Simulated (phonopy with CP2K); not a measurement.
# Vibrational modes of YB₆

YB₆, cubic, space group Pm3̄m (No. 221). Drawn are two of the zone-centre modes. The arrows give direction and relative size of each atom's displacement. Modes computed with LDA in CP2K and phonopy by finite displacements in a 1 × 1 × 1 supercell.

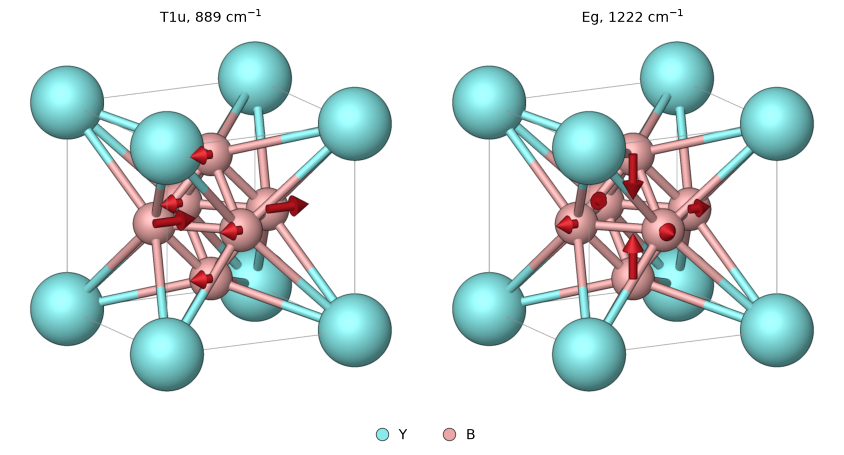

The T1u mode at 889 cm⁻¹ is threefold, so the motion can also point elsewhere; in it the Y atom stays at rest and the B atoms move. The Eg mode at 1222 cm⁻¹ is twofold, so the motion can also point elsewhere; in it the Y atom stays at rest and the B atoms move.

The run (CP2K, forces on displaced supercells, LDA, YB6, 7 atoms, k-mesh 10×10×10, basis DZVP-MOLOPT-SR-GTH, supercell 1×1×1) took 6.4 min on 4 threads of Arm Neoverse V2, shared host.
